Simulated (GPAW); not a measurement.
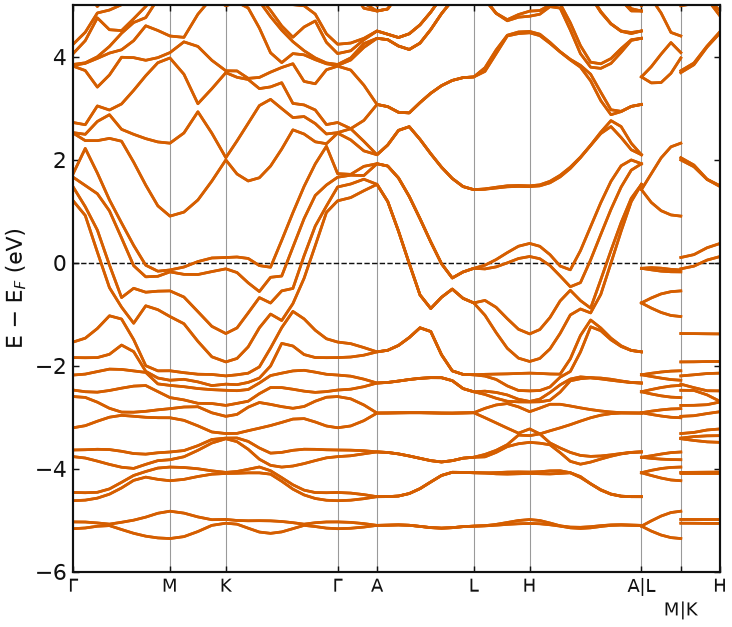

Write a caption that states what the plot shows.

Band structure of SrPtAs, space group P6_3/mmc (No. 194), 6 atoms in the cell. Computed with GPAW: vdW-DF, GPAW PAW data sets (gpaw-data 1.2.1), spin-orbit coupling, no magnetisation, 5×5×2 k mesh, 600 eV cutoff, Fermi-Dirac smearing of 0.05 eV. Energies are counted from the Fermi level.

A metal: bands cross the Fermi level along this path. At H the nearest levels lie 1.38 eV below and 0.12 eV above the Fermi level.

The k mesh is coarse. Spin-orbit coupling was added after a scalar SCF, so levels and gaps hold it while energy, forces, pressure and moments don't. This program's spin-orbit splittings come out too wide for heavy elements. The PAW data sets were made with another functional. The cell is a database's computed one, not the measured one. Bands are joined in order of energy, so crossings between the computed points show as narrow gaps.

Timing: the vdW-DF band structure behind this (6 atoms in its input) took 6 min on one thread of Arm Neoverse V1. The host was shared with other jobs.
